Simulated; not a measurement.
# EuZn2Sb2: parallel and opposed starts

Wanted: the moments of EuZn2Sb2 and the energy of each order that was tried.

Main program and level: unnamed code; PBEsol with U = 6 eV on Eu f; plane-wave spin-polarised DFT, collinear, default PAW files, self-consistent single point.

**Measured values to reproduce.**

“Observation of paramagnetic spin-degeneracy lifting in EuZn2Sb2” (2024, arxiv:2407.14481) reports for EuZn2Sb2, trigonal, by SQUID magnetisation (single crystal grown from Zn-Sb flux, 1.72 K): moment (saturated moment per Eu, field in ab plane above 3.4 T) 6.59 μB [field-polarised saturation moment converted from 70 emu/g, not the zero-field ordered …].

Report form: the programs' logs are mostly left out.

**1. Set-up**

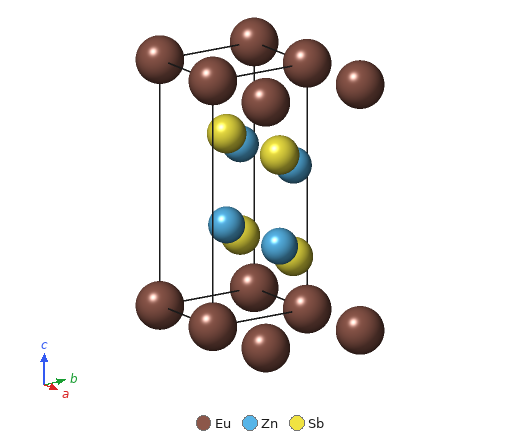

The cell as given, slightly off an axis (europium brown, zinc blue, antimony yellow). 2×1×1 cells are drawn. Some periodic images of atoms are drawn too.

**2. Order 1, typed as ferro +**

The first start has every moment pointing the same way.

Contents of input.yaml:

```yaml
crystal:
  lattice:
    - [4.5108652591, 0.0, 0.0]
    - [-2.2554326296, 3.9065239075, 0.0]
    - [0.0, 0.0, 7.52254615]
  atoms:
    - { symbol: Eu, position: [0.0, 0.0, 0.0], spin: 7.0 }
    - { symbol: Zn, position: [0.66666667, 0.33333333, 0.36150299] }
    - { symbol: Zn, position: [0.33333333, 0.66666667, 0.63849701] }
    - { symbol: Sb, position: [0.66666667, 0.33333333, 0.73257433] }
    - { symbol: Sb, position: [0.33333333, 0.66666667, 0.26742567] }
magnetization:
  spin_polarized: true
kpoints:
  mp_grid: { grid: [10, 10, 6] }
hamiltonian:
  xc: pbesol
  hubbard:
    sites: [{ species: Eu, l: f, u_eff: 6.0 }]
    projectors: ortho-atomic
scf:
  occupations: { method: fermi_dirac, width: 0.05 }
  lower_state_search: "off"
checkpoint:
  write: ground.run
  compress: false
  write_wavefunctions: false
  write_every: 100000
```

The run is started by

```sh
dft run input.yaml --threads 4 --pin off --max-ram 8192MiB --backend cpu --events-out ev --progress --plain --runs-dir out
```

Wall time 31 s (4 threads of Intel Xeon Platinum 8488C (Sapphire Rapids), shared host); peak memory 1.1 GiB; 84 s of CPU time.

Site moment by atom:

| atom | site moment (μB) |
| --- | --- |
| Eu1 | 6.94 |
| Zn2 | -0.01 |
| Zn3 | -0.01 |
| Sb4 | -0.02 |
| Sb5 | -0.02 |

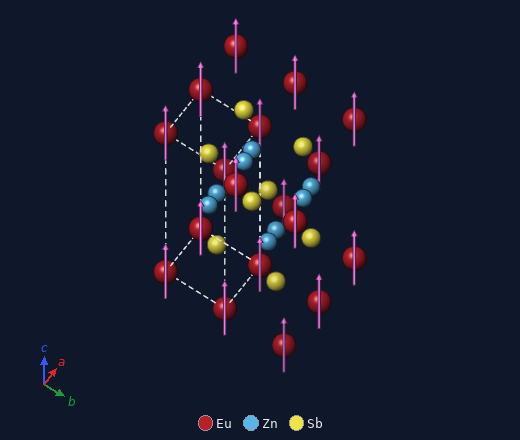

Site moment as arrows, the longest 6.94 μB. Up and down stand for the sign. Arrows give size and sign along the axis of quantisation, drawn up and down the page. 2×2×1 cells are drawn. Some periodic images of atoms are drawn too.

The run ends ferromagnetic, with moments up to 6.94 μB.

**3. Start 2: antiferro q=(0,1/2,0) +−**

Wavevectors q are in fractions of the reciprocal vectors of the first cell as typed.

Opposed moments come next; the k mesh has the same density, so that energies compare.

The cell is doubled to 10 atoms to hold this order.

input.yaml, the sections that differ from step 2:

```yaml
crystal:
  lattice:
    - [4.5108652591, 0.0, 0.0]
    - [-4.5108652592, 7.813047815, 0.0]
    - [0.0, 0.0, 7.52254615]
  atoms:
    - { symbol: Eu, position: [0.0, 0.0, 0.0], spin: 7.0 }
    - { symbol: Eu, position: [0.0, 0.5, 0.0], spin: -7.0 }
    - { symbol: Zn, position: [0.66666667, 0.166666665, 0.36150299] }
    - { symbol: Zn, position: [0.66666667, 0.666666665, 0.36150299] }
    - { symbol: Zn, position: [0.33333333, 0.333333335, 0.63849701] }
    - { symbol: Zn, position: [0.33333333, 0.833333335, 0.63849701] }
    - { symbol: Sb, position: [0.66666667, 0.166666665, 0.73257433] }
    - { symbol: Sb, position: [0.66666667, 0.666666665, 0.73257433] }
    - { symbol: Sb, position: [0.33333333, 0.333333335, 0.26742567] }
    - { symbol: Sb, position: [0.33333333, 0.833333335, 0.26742567] }
kpoints:
  mp_grid: { grid: [10, 5, 6] }
# magnetization, hamiltonian, scf, checkpoint: as in step 2
```

Elapsed: 47 s, on 4 threads; peak memory 3.6 GiB.

Site moment by atom:

| atom | site moment (μB) |
| --- | --- |
| Eu1 | 6.95 |
| Eu2 | -6.95 |
| Zn3 | 0.00 |
| Zn4 | 0.00 |
| Zn5 | 0.00 |
| Zn6 | 0.00 |
| Sb7 | 0.00 |
| Sb8 | 0.00 |
| Sb9 | 0.00 |
| Sb10 | 0.00 |

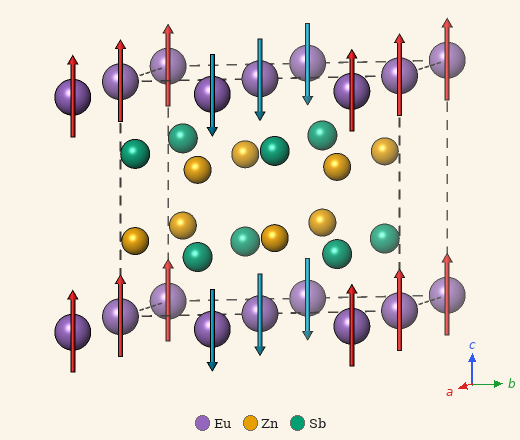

Site moment as arrows, the longest 6.95 μB. Up and down stand for the sign. Arrows give size and sign along the axis of quantisation, drawn up and down the page. The two directions have two colours. 2×1×1 cells are drawn. Some periodic images of atoms are drawn too.

The run ends antiferromagnetic, with moments up to 6.95 μB, 0.144 meV an atom above the first run in free energy.

**4. The states side by side**

Lowest of the starts tried; no proof of the ground state. Ranking, by row:

| typed order | final state | order kept | energy over the lowest (meV an atom) | energy (meV a magnetic atom) | largest moment (μB) | net moment (μB a cell) | atoms |
| --- | --- | --- | --- | --- | --- | --- | --- |
| ferro + | ferromagnetic | yes | 0 | 0 | 6.94 | 6.994 | 5 |
| antiferro q=(0,1/2,0) +- | antiferromagnetic | yes | 0.144 | 0.719 | 6.946 | 0 | 10 |

**5. Summary of results**

```
lowest state found                : ferromagnetic (typed ferro +)
largest site moment in that state : 6.94 μB
net moment a cell in that state   : 6.99 μB
next state                        : antiferromagnetic, 0.719 meV a magnetic atom higher
```

Of the runs that finished, the ferromagnetic state from the start «ferro +» lies lowest, with moments up to 6.94 μB, 0.72 meV a magnetic atom below the next, an antiferromagnetic state. The two lowest states lie so close that the mesh, the functional or spin–orbit coupling could swap them. The moments on Eu change by no more than 1 % between the orders, so they keep their size.

To bear in mind: Only free energies at a smearing of 0.05 eV are compared; with states at the Fermi level the differences shift at zero width. Only 2 distinct end states were reached, which is no proof of the ground state: further patterns and wavevectors are not in the ranking. Computed site moments are spin alone, and a bulk measurement is set against the net moment of the parallel state; measured ones hold the orbital part as well. The cell is a computed entry of a database, at its computed volume; whether it is the phase that this substance takes at low temperature was not checked, so the results belong to this structure alone. The program's own search for lower states was off in the run that this rests on. The 4f shell is half filled, so it carries no orbital moment to first order.

Calculation against experiment:

| quantity | measured | PBEsol with U = 6 eV on Eu f |
| --- | --- | --- |
| moment (net of the parallel state, a Eu) (μB) | 6.59 | 6.99 (+6.1 %) |

Measured values from arxiv:2407.14481 (2024).

How well it matches: The moment is off by +6.1 %. No cell relaxation is part of this session.

[Logs and program files are shortened in this print: banners, set-up blocks, solver, clock and traceback lines can be left out without a mark of their own.]

[Logs are printed without paths, hosts, clocks, repeated set-up lines and the standing remarks that a program may print on its own settings, such as how far it seeks lower states.]

[Hosts, paths, dates, database ids (printed as entryN), source tags and the programs' standing remarks are cut or masked in the printed files.]

[Where a cell is said to come from a database of computed structures, the database is the Materials Project.]
